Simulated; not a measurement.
**Si_i (6-fold void) in Si3N4 (P6_3/m), charge 0**

One charge state (0) of a self-interstitial in Si3N4 (P6_3/m), run in a cell of 126 host atoms with 1 Si put in.

Method: plane-wave PAW DFT, PBEsol; relaxation and single points of a defect supercell.

## Step 1: The starting structure

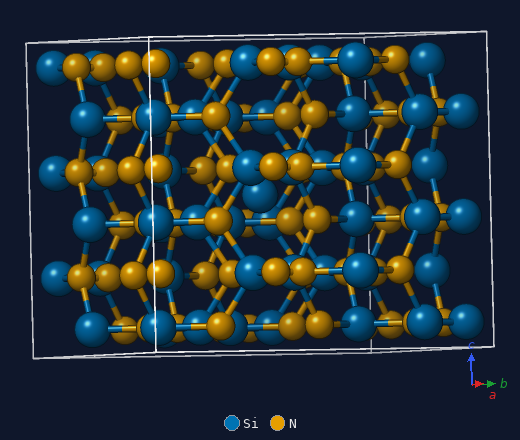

The cell as given, slightly off an axis (silicon blue, nitrogen orange). Bonds to atoms that aren't drawn are left out.

The cell holds 127 atoms: 55 Si and 72 N. Its edges and angles: a = 13.206 Å, b = 13.206 Å, c = 8.731 Å, α = 90.0°, β = 90.0°, γ = 120.0°. It derives from Si3N4 (space group P6_3/m). Nearest the centre at fractional (0.000, 1.000, 0.667): Si127 at 0.00 Å, N117 at 2.52 Å, N121 at 2.52 Å, N112 at 2.52 Å, N76 at 2.52 Å, N69 at 2.52 Å, N84 at 2.52 Å, Si102 at 2.79 Å.

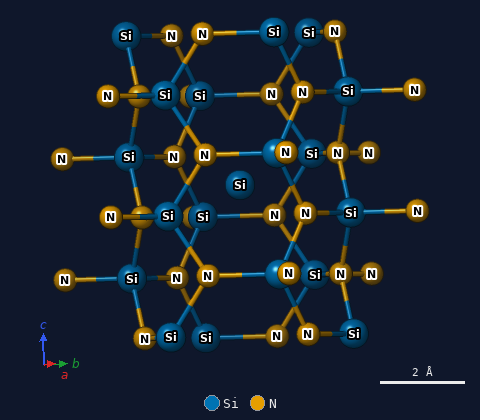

The atoms within 5 Å of the centre.

Known beforehand: the electronic dielectric constant, (4.29, 4.29, 4.37), and the static one, (8.29, 8.29, 8.25), from a response run on this crystal (DFPT, PBEsol) at that run's own cell.

The cell's shortest repeat is 8.7 Å.

The run is spin-polarised, with the moment locked to 2 μB.

## Step 2: Geometry, PBEsol

Each atom starts 0.05 Å or so off its site in a random direction: a symmetric start keeps its symmetry, and would miss off-centre moves and Jahn–Teller distortions. Forces are taken at one point at (¼, ¼, ¼). The moment is locked at 2 μB to get this spin state; other moments, where tried, are runs of their own.

q0_M2.relax/input.yaml reads:

```yaml
crystal:
  lattice:
    - [11.43668588, 6.60297367, 0.0]
    - [-11.43668588, 6.60297367, 0.0]
    - [0.0, 0.0, 8.73076733]
  atoms:
    - { symbol: Si, position: [0.01950046, 0.80655545, 0.25] }
    - { symbol: Si, position: [0.3528338, 0.47322211, 0.25] }
    - { symbol: Si, position: [0.68616713, 0.13988878, 0.25] }
    - { symbol: Si, position: [0.21294502, 0.01950046, 0.08333333] }
    - { symbol: Si, position: [0.54627835, 0.68616713, 0.08333333] }
    - { symbol: Si, position: [0.87961168, 0.3528338, 0.08333333] }
    - { symbol: Si, position: [0.13988878, 0.45372165, 0.08333333] }
    - { symbol: Si, position: [0.47322211, 0.12038832, 0.08333333] }
    - { symbol: Si, position: [0.80655545, 0.78705498, 0.08333333] }
    - { symbol: Si, position: [0.19344455, 0.21294502, 0.25] }
    - { symbol: Si, position: [0.52677789, 0.87961168, 0.25] }
    - { symbol: Si, position: [0.86011122, 0.54627835, 0.25] }
    - { symbol: Si, position: [0.12038832, 0.6471662, 0.25] }
    - { symbol: Si, position: [0.45372165, 0.31383287, 0.25] }
    - { symbol: Si, position: [0.78705498, 0.98049954, 0.25] }
    - { symbol: Si, position: [0.31383287, 0.86011122, 0.08333333] }
    - { symbol: Si, position: [0.6471662, 0.52677789, 0.08333333] }
    - { symbol: Si, position: [0.98049954, 0.19344455, 0.08333333] }
    - { symbol: "N", position: [0.0, 0.66666667, 0.25] }
    - { symbol: "N", position: [0.33333333, 0.33333333, 0.25] }
    - { symbol: "N", position: [0.66666667, 0.0, 0.25] }
    - { symbol: "N", position: [0.0, 0.33333333, 0.08333333] }
    - { symbol: "N", position: [0.33333333, 0.0, 0.08333333] }
    - { symbol: "N", position: [0.66666667, 0.66666667, 0.08333333] }
    - { symbol: "N", position: [0.21345843, 0.45653274, 0.25] }
    - { symbol: "N", position: [0.54679176, 0.12319941, 0.25] }
    - { symbol: "N", position: [0.8801251, 0.78986608, 0.25] }
    - { symbol: "N", position: [0.09025902, 0.8801251, 0.08333333] }
    - { symbol: "N", position: [0.42359235, 0.54679176, 0.08333333] }
    - { symbol: "N", position: [0.75692569, 0.21345843, 0.08333333] }
    - { symbol: "N", position: [0.12319941, 0.57640765, 0.08333333] }
    - { symbol: "N", position: [0.45653274, 0.24307431, 0.08333333] }
    - { symbol: "N", position: [0.78986608, 0.90974098, 0.08333333] }
    - { symbol: "N", position: [0.21013392, 0.09025902, 0.25] }
    - { symbol: "N", position: [0.54346726, 0.75692569, 0.25] }
    - { symbol: "N", position: [0.87680059, 0.42359235, 0.25] }
    - { symbol: "N", position: [0.1198749, 0.21013392, 0.08333333] }
    - { symbol: "N", position: [0.45320824, 0.87680059, 0.08333333] }
    - { symbol: "N", position: [0.78654157, 0.54346726, 0.08333333] }
    - { symbol: "N", position: [0.24307431, 0.78654157, 0.25] }
    - { symbol: "N", position: [0.57640765, 0.45320824, 0.25] }
    - { symbol: "N", position: [0.90974098, 0.1198749, 0.25] }
    - { symbol: Si, position: [0.01950046, 0.80655545, 0.58333333] }
    - { symbol: Si, position: [0.3528338, 0.47322211, 0.58333333] }
    - { symbol: Si, position: [0.68616713, 0.13988878, 0.58333333] }
    - { symbol: Si, position: [0.21294502, 0.01950046, 0.41666667] }
    - { symbol: Si, position: [0.54627835, 0.68616713, 0.41666667] }
    - { symbol: Si, position: [0.87961168, 0.3528338, 0.41666667] }
    - { symbol: Si, position: [0.13988878, 0.45372165, 0.41666667] }
    - { symbol: Si, position: [0.47322211, 0.12038832, 0.41666667] }
    - { symbol: Si, position: [0.80655545, 0.78705498, 0.41666667] }
    - { symbol: Si, position: [0.19344455, 0.21294502, 0.58333333] }
    - { symbol: Si, position: [0.52677789, 0.87961168, 0.58333333] }
    - { symbol: Si, position: [0.86011122, 0.54627835, 0.58333333] }
    - { symbol: Si, position: [0.12038832, 0.6471662, 0.58333333] }
    - { symbol: Si, position: [0.45372165, 0.31383287, 0.58333333] }
    - { symbol: Si, position: [0.78705498, 0.98049954, 0.58333333] }
    - { symbol: Si, position: [0.31383287, 0.86011122, 0.41666667] }
    - { symbol: Si, position: [0.6471662, 0.52677789, 0.41666667] }
    - { symbol: Si, position: [0.98049954, 0.19344455, 0.41666667] }
    - { symbol: "N", position: [0.0, 0.66666667, 0.58333333] }
    - { symbol: "N", position: [0.33333333, 0.33333333, 0.58333333] }
    - { symbol: "N", position: [0.66666667, 0.0, 0.58333333] }
    - { symbol: "N", position: [0.0, 0.33333333, 0.41666667] }
    - { symbol: "N", position: [0.33333333, 0.0, 0.41666667] }
    - { symbol: "N", position: [0.66666667, 0.66666667, 0.41666667] }
    - { symbol: "N", position: [0.21345843, 0.45653274, 0.58333333] }
    - { symbol: "N", position: [0.54679176, 0.12319941, 0.58333333] }
    - { symbol: "N", position: [0.8801251, 0.78986608, 0.58333333] }
    - { symbol: "N", position: [0.09025902, 0.8801251, 0.41666667] }
    - { symbol: "N", position: [0.42359235, 0.54679176, 0.41666667] }
    - { symbol: "N", position: [0.75692569, 0.21345843, 0.41666667] }
    - { symbol: "N", position: [0.12319941, 0.57640765, 0.41666667] }
    - { symbol: "N", position: [0.45653274, 0.24307431, 0.41666667] }
    - { symbol: "N", position: [0.78986608, 0.90974098, 0.41666667] }
    - { symbol: "N", position: [0.21013392, 0.09025902, 0.58333333] }
    - { symbol: "N", position: [0.54346726, 0.75692569, 0.58333333] }
    - { symbol: "N", position: [0.87680059, 0.42359235, 0.58333333] }
    - { symbol: "N", position: [0.1198749, 0.21013392, 0.41666667] }
    - { symbol: "N", position: [0.45320824, 0.87680059, 0.41666667] }
    - { symbol: "N", position: [0.78654157, 0.54346726, 0.41666667] }
    - { symbol: "N", position: [0.24307431, 0.78654157, 0.58333333] }
    - { symbol: "N", position: [0.57640765, 0.45320824, 0.58333333] }
    - { symbol: "N", position: [0.90974098, 0.1198749, 0.58333333] }
    - { symbol: Si, position: [0.01950046, 0.80655545, 0.91666667] }
    - { symbol: Si, position: [0.3528338, 0.47322211, 0.91666667] }
    - { symbol: Si, position: [0.68616713, 0.13988878, 0.91666667] }
    - { symbol: Si, position: [0.21294502, 0.01950046, 0.75] }
    - { symbol: Si, position: [0.54627835, 0.68616713, 0.75] }
    - { symbol: Si, position: [0.87961168, 0.3528338, 0.75] }
    - { symbol: Si, position: [0.13988878, 0.45372165, 0.75] }
    - { symbol: Si, position: [0.47322211, 0.12038832, 0.75] }
    - { symbol: Si, position: [0.80655545, 0.78705498, 0.75] }
    - { symbol: Si, position: [0.19344455, 0.21294502, 0.91666667] }
    - { symbol: Si, position: [0.52677789, 0.87961168, 0.91666667] }
    - { symbol: Si, position: [0.86011122, 0.54627835, 0.91666667] }
    - { symbol: Si, position: [0.12038832, 0.6471662, 0.91666667] }
    - { symbol: Si, position: [0.45372165, 0.31383287, 0.91666667] }
    - { symbol: Si, position: [0.78705498, 0.98049954, 0.91666667] }
    - { symbol: Si, position: [0.31383287, 0.86011122, 0.75] }
    - { symbol: Si, position: [0.6471662, 0.52677789, 0.75] }
    - { symbol: Si, position: [0.98049954, 0.19344455, 0.75] }
    - { symbol: "N", position: [0.0, 0.66666667, 0.91666667] }
    - { symbol: "N", position: [0.33333333, 0.33333333, 0.91666667] }
    - { symbol: "N", position: [0.66666667, 0.0, 0.91666667] }
    - { symbol: "N", position: [0.0, 0.33333333, 0.75] }
    - { symbol: "N", position: [0.33333333, 0.0, 0.75] }
    - { symbol: "N", position: [0.66666667, 0.66666667, 0.75] }
    - { symbol: "N", position: [0.21345843, 0.45653274, 0.91666667] }
    - { symbol: "N", position: [0.54679176, 0.12319941, 0.91666667] }
    - { symbol: "N", position: [0.8801251, 0.78986608, 0.91666667] }
    - { symbol: "N", position: [0.09025902, 0.8801251, 0.75] }
    - { symbol: "N", position: [0.42359235, 0.54679176, 0.75] }
    - { symbol: "N", position: [0.75692569, 0.21345843, 0.75] }
    - { symbol: "N", position: [0.12319941, 0.57640765, 0.75] }
    - { symbol: "N", position: [0.45653274, 0.24307431, 0.75] }
    - { symbol: "N", position: [0.78986608, 0.90974098, 0.75] }
    - { symbol: "N", position: [0.21013392, 0.09025902, 0.91666667] }
    - { symbol: "N", position: [0.54346726, 0.75692569, 0.91666667] }
    - { symbol: "N", position: [0.87680059, 0.42359235, 0.91666667] }
    - { symbol: "N", position: [0.1198749, 0.21013392, 0.75] }
    - { symbol: "N", position: [0.45320824, 0.87680059, 0.75] }
    - { symbol: "N", position: [0.78654157, 0.54346726, 0.75] }
    - { symbol: "N", position: [0.24307431, 0.78654157, 0.91666667] }
    - { symbol: "N", position: [0.57640765, 0.45320824, 0.91666667] }
    - { symbol: "N", position: [0.90974098, 0.1198749, 0.91666667] }
    - { symbol: Si, position: [0.0, 1.0, 0.666667] }
  host:
    repeats: [1, 1, 3]
    atoms:
      - { symbol: Si, position: [0.01950046, 0.80655545, 0.75] }
      - { symbol: Si, position: [0.3528338, 0.47322211, 0.75] }
      # ... 40 more atoms of the perfect host
basis:
  ecutwfc: 420
  xc_grid: 2
hamiltonian:
  xc: pbesol
  pseudopotentials: { kind: paw, paw: { folder: soft_1 }, xc_functional: pbe }
kpoints:
  mp_grid: { grid: [1, 1, 1], shift: [0.25, 0.25, 0.25] }
magnetization:
  spin_polarized: true
  initial_magnetization: 2
  spin_locking: { lock_magnetization: hard }
scf:
  occupations: { method: fixed }
  max_iter: 80
output:
  forces: true
  charged_corrections:
    epsilon: [4.29, 4.29, 4.37]
    static_epsilon: [8.29, 8.29, 8.25]
    defect_position: [0.0, 1.0, 0.666667]
relax:
  f_tol: 0.02
  max_steps: 80
  random_displacement: { amplitude: 0.05, seed: 1161 }
checkpoint:
  write: "../q0_M2.relax.run"
  compress: false
  write_wavefunctions: true
  write_every: 100000
```

Command:

```
$ dft run input.yaml --threads 4 --pin off --max-ram 15073MiB --backend cpu --events-out ev --progress --plain --runs-dir out
```

Numbers of over 12 decimals in the logs are rounded to 6 here.

Log:

```text
[... repeated set-up lines and file paths are left out, and long positions are rounded to six places ...]
Engine: dft, aarch64-unknown-linux-gnu
Pseudopotentials: kind: paw
Pseudopotential: Si, paw, valence charge 4, recommended cutoff 420 eV (normal), soft_1/Si.paw
Pseudopotential: N, paw, valence charge 5, recommended cutoff 420 eV (normal), soft_1/N.paw
Functional definition: PBEsol
  exchange = pbesol_x
  correlation = pbesol_c
Crystal: 127 atoms, lattice volume = 1318.628 Å³
Basis set: ecut = 420 eV, 25805 PW (Γ), exchange–correlation on 180×180×120 points (8 copies of the dense FFT grid, shifted against one another)
Bands: 418, of which v1, the nominal top of the filled ones, is band 290 counted from 1 (289 counted from 0)
Symmetry: 1 space group operations
k-points: 1
Non-local potential: Si, projectors of the file, l = 0: 2, l = 1: 2, l = 2: 1
Non-local potential: N, projectors of the file, l = 0: 2, l = 1: 2, l = 2: 1
PAW form: soft (Blöchl's): semilocal exchange-correlation on the pseudo side does not see the compensation charge
PAW frozen core: Si, regenerated for the run's functional, and the local potential with it (the file was generated under x = pbe(κ = 0.804, μ = 0.219515), c = pbe(β = 0.066725))
PAW frozen core: N, regenerated for the run's functional, and the local potential with it (the file was generated under x = pbe(κ = 0.804, μ = 0.219515), c = pbe(β = 0.066725))
PAW one-centre angular grid: Si, 110 points (default); XC on 64 Gauss nodes
PAW one-centre angular grid: N, 110 points (default); XC on 64 Gauss nodes
Initial density: superposition of atomic densities (chi_scale 0.1, normalization cell, long waves kept (reshape's long-wave potential 0.22 eV rms))
Starting moments: Σ|m| = 2 μB on 127 of 127 sites
Initial wavefunctions: pseudopotential atomic-orbital guess
Functional: x = pbesol(κ = 0.804, μ = 0.123457), c = pbesol(β = 0.046)
SCF iter   1: F=—  HF=-61669.106459 eV  |F-HF|=—  |Δ(HF+E_count)|=         —  Δρ=7.40e-2 (↑7.35e-2 ↓7.40e-2)  dr2=3.00e2  dr2_m=2.56e-1  M=2.000 μB ∫|m|=2.038 μB  β_m=0.30  ethr=3.10e-3  ⟨swp⟩=6.0  Hψ=3334  notcnv=0  defer=247
preconditioner: auto → Resta (q_TF=auto, 2.379 Å⁻¹)  ε∞=3.6  [insulator: Δε(μ)=0.184 eV  Ē_g=15.294 eV  n_scr=282 (ndim 8)  ℏωp=24.6 eV  f_vac=0.008  ε∞_Penn≈3.6]
spin=Collinear: Resta preconditioning applied to the charge; magnetization (m = ρ↑ − ρ↓) channel mixes plain (no charge-response kernel on spin).
SCF iter   2: F=—  HF=-61596.724251 eV  |F-HF|=—  |Δ(HF+E_count)|=    7.24e1  Δρ=3.79e-2 (↑3.76e-2 ↓3.79e-2)  dr2=7.64e1  dr2_m=1.23e-1  M=2.000 μB ∫|m|=2.020 μB  β_m=0.44  ethr=3.10e-3  ⟨swp⟩=3.0  Hψ=1451  notcnv=0  defer=248
SCF iter   3: F=—  HF=-61575.219969 eV  |F-HF|=—  |Δ(HF+E_count)|=    2.15e1  Δρ=1.39e-2 (↑1.39e-2 ↓1.38e-2)  dr2=5.28e0  dr2_m=1.58e-2  M=2.000 μB ∫|m|=2.300 μB  β_m=0.69  ethr=3.10e-3  ⟨swp⟩=3.0  Hψ=1316  notcnv=0  defer=249
SCF iter   4: F=—  HF=-61574.377315 eV  |F-HF|=—  |Δ(HF+E_count)|=   8.43e-1  Δρ=1.72e-3 (↑1.41e-3 ↓1.72e-3)  dr2=1.06e-1  dr2_m=1.64e-3  M=2.000 μB ∫|m|=2.140 μB  β_m=0.75  ethr=9.11e-4  ⟨swp⟩=3.5  Hψ=1239  notcnv=0  defer=251
SCF iter   5: F=—  HF=-61574.407087 eV  |F-HF|=—  |Δ(HF+E_count)|=   2.98e-2  Δρ=6.50e-4 (↑6.31e-4 ↓6.50e-4)  dr2=2.25e-2  dr2_m=3.55e-4  M=2.000 μB ∫|m|=2.073 μB  β_m=0.82  ethr=1.83e-5  ⟨swp⟩=3.0  Hψ=1138  notcnv=0  defer=252
SCF iter   6: F=—  HF=-61574.417645 eV  |F-HF|=—  |Δ(HF+E_count)|=   1.06e-2  Δρ=3.44e-4 (↑3.44e-4 ↓3.34e-4)  dr2=6.68e-3  dr2_m=3.32e-5  M=2.000 μB ∫|m|=2.042 μB  β_m=0.78  ethr=3.88e-6  ⟨swp⟩=3.0  Hψ=1141  notcnv=0  defer=252
SCF iter   7: F=—  HF=-61574.419453 eV  |F-HF|=—  |Δ(HF+E_count)|=   1.81e-3  Δρ=8.25e-5 (↑8.25e-5 ↓7.37e-5)  dr2=4.61e-4  dr2_m=4.42e-6  M=2.000 μB ∫|m|=2.035 μB  β_m=0.89  ethr=1.15e-6  ⟨swp⟩=2.0  Hψ=1202  notcnv=0  defer=252
[...]
relax step  12: F+E_penalty+E_count = -61579.78154651 eV  Δ(F+E_penalty+E_count) = -3.795e-3 eV  max|allowed force component| = 2.030e-1 eV/Å  Δτ_max = 0.0461 Å  (5 SCF iters, dr2 threshold 7.57e-5 eV, accepted)
relax step  14: F+E_penalty+E_count = -61579.78928134 eV  Δ(F+E_penalty+E_count) = -1.428e-3 eV  max|allowed force component| = 5.328e-2 eV/Å  Δτ_max = 0.0154 Å  (5 SCF iters, dr2 threshold 2.36e-6 eV, accepted)
relax step  16: F+E_penalty+E_count = -61579.78970777 eV  Δ(F+E_penalty+E_count) = -7.242e-8 eV  max|allowed force component| = 1.493e-2 eV/Å  Δτ_max = 0.0000 Å  (2 SCF iters, accepted)
NSCF: frozen V_eff on 1 k-points
[...]
SCF converged after 2 iterations
Magnetization: 2.0000 μB (291.0000 up, 289.0000 down)
Absolute magnetization: 2.0585 μB (∫|ρ↑−ρ↓|, with the PAW one-centre terms)
Spin contamination: 0.0055 ħ² per cell (⟨S²⟩ above its minimum at these occupations)
Per-site moments (μB) at R_I (Å): [(0.000212285, 0.714823), (0.000152202, 0.714424), (0.000107545, 0.714038), [... 124 left out ...]
Free energy (F): -61579.789708 eV
Harris-Foulkes:  -61579.789708 eV  (|F-HF|=4.80e-10)
Internal energy: -61579.789708 eV  (E = F + TS)
E sigma→0 (E₀):  -61579.789708 eV
Fermi energy:    10.711110 (↑ 10.711110, ↓ 8.442356) eV
--- Per-component energies (eV) ---
  E_band       = 586.111339
  E_kinetic    = 11998.153695
  E_local      = -17945.507689  (includes V_loc(G=0)·N_el)
  E_nonlocal   = 3696.291855
  E_hartree    = 6309.906075
  E_xc         = -7433.517799
  E_vxc        = -8184.199753  (∫ρ·V_xc dr)
  E_paw        = -36291.644341  (= ΣΔE_a)
  E_vpaw       = -1598.504274  (= ΣTr[D̂ρ^β])
  E_aug_tail   = 0.064547  (compensation charges beyond the density's cutoff)
  E_ewald      = -21917.295004
  E_core_change = 3.758953  (= ΣΔE_core)
  E_smearing   = -0.000000  (= −TS)
  E_closure    = -0.000000  (closes the sum)
  Σ components = -61579.789708   (vs F -61579.789708, Δ=0.00e0)
--- Forces (eV/Å), atoms counted from 1 ---
  atom   1  Si     0.00067926     0.00162885     0.00122573
  atom   2  Si     0.00001091    -0.00360664    -0.00096595
  [... 66 atoms left out ...]
  atom  69  N      0.00059002    -0.00460123    -0.00086463
  [... 6 atoms left out ...]
  atom  76  N      0.00341411    -0.00017216    -0.00458310
  [... 7 atoms left out ...]
  atom  84  N     -0.00437083    -0.00373218     0.00249230
  [... 3 atoms left out ...]
  atom  88  Si    -0.00452750     0.00016860     0.00046943
  [... 4 atoms left out ...]
  atom  93  Si     0.00317929     0.00204870    -0.00163599
  [... 8 atoms left out ...]
  atom 102  Si     0.00059748    -0.00091195    -0.00118253
  [... 9 atoms left out ...]
  atom 112  N      0.00112003     0.00015164     0.00014712
  [... 4 atoms left out ...]
  atom 117  N     -0.00013822    -0.00064770     0.00382230
  [... 3 atoms left out ...]
  atom 121  N      0.00516079     0.00570260     0.01090369
  [... 5 atoms left out ...]
  atom 127  Si    -0.00411524    -0.00176839    -0.00073098
  max |Σ_I F_I| component: 1.06e-4 eV/Å
--- Band table (eV) ---
  k-point 0 ↑: bands = ["-9.7316", "-9.5643", "-9.5151", "-9.1040", [... 410 left out ...] "17.2838", "17.3180", "17.3361", "17.3598"]
  k-point 0 ↓: bands = ["-9.7149", "-9.5523", "-9.5061", "-9.0844", [... 410 left out ...] "17.2981", "17.3334", "17.3488", "17.3737"]
--- Relaxed structure (16 steps of the walk, 15 accepted, 0 SCFs on fresh bases) ---
  F+E_penalty+E_count = -61579.78970777 eV   max|allowed force component| = 1.493e-2 eV/Å
  atoms:
    - { symbol: Si, position: [0.020181, 0.807519, 0.250382] }
    - { symbol: Si, position: [0.353484, 0.474006, 0.249834] }
    [... 66 atoms left out ...]
    - { symbol: N, position: [0.875124, 0.778236, 0.583273] }
    [... 6 atoms left out ...]
    - { symbol: N, position: [0.227394, 0.097884, 0.583306] }
    [... 7 atoms left out ...]
    - { symbol: N, position: [0.913051, 0.117024, 0.583357] }
    [... 3 atoms left out ...]
    - { symbol: Si, position: [0.216238, 0.020739, 0.750244] }
    [... 4 atoms left out ...]
    - { symbol: Si, position: [0.804972, 0.784421, 0.749960] }
    [... 8 atoms left out ...]
    - { symbol: Si, position: [0.982700, 0.196729, 0.754187] }
    [... 9 atoms left out ...]
    - { symbol: N, position: [0.092714, 0.879952, 0.748739] }
    [... 4 atoms left out ...]
    - { symbol: N, position: [0.781540, 0.904344, 0.750583] }
    [... 3 atoms left out ...]
    - { symbol: N, position: [0.126365, 0.224870, 0.754646] }
    [... 5 atoms left out ...]
    - { symbol: Si, position: [0.000172, 1.019152, 0.583706] }
```

Run time: 13 min. Hardware: 4 threads of Arm Neoverse V2, shared host; peak memory 5.6 GiB.

(Continued in part 2 of 2.)

[Logs are printed without paths, hosts, clocks, repeated set-up lines and the standing remarks that a program may print on its own settings, such as how far it seeks lower states.]

[Hosts, paths, dates, database ids (printed as entryN), source tags and the programs' standing remarks are cut or masked in the printed files.]

[A defect's name tells the site on which it was built; relaxed atoms can leave that site.]

[For some hosts the program warned that the k-mesh of the response run may be too coarse for force constants and the static dielectric constant; such warnings are not shown here.]
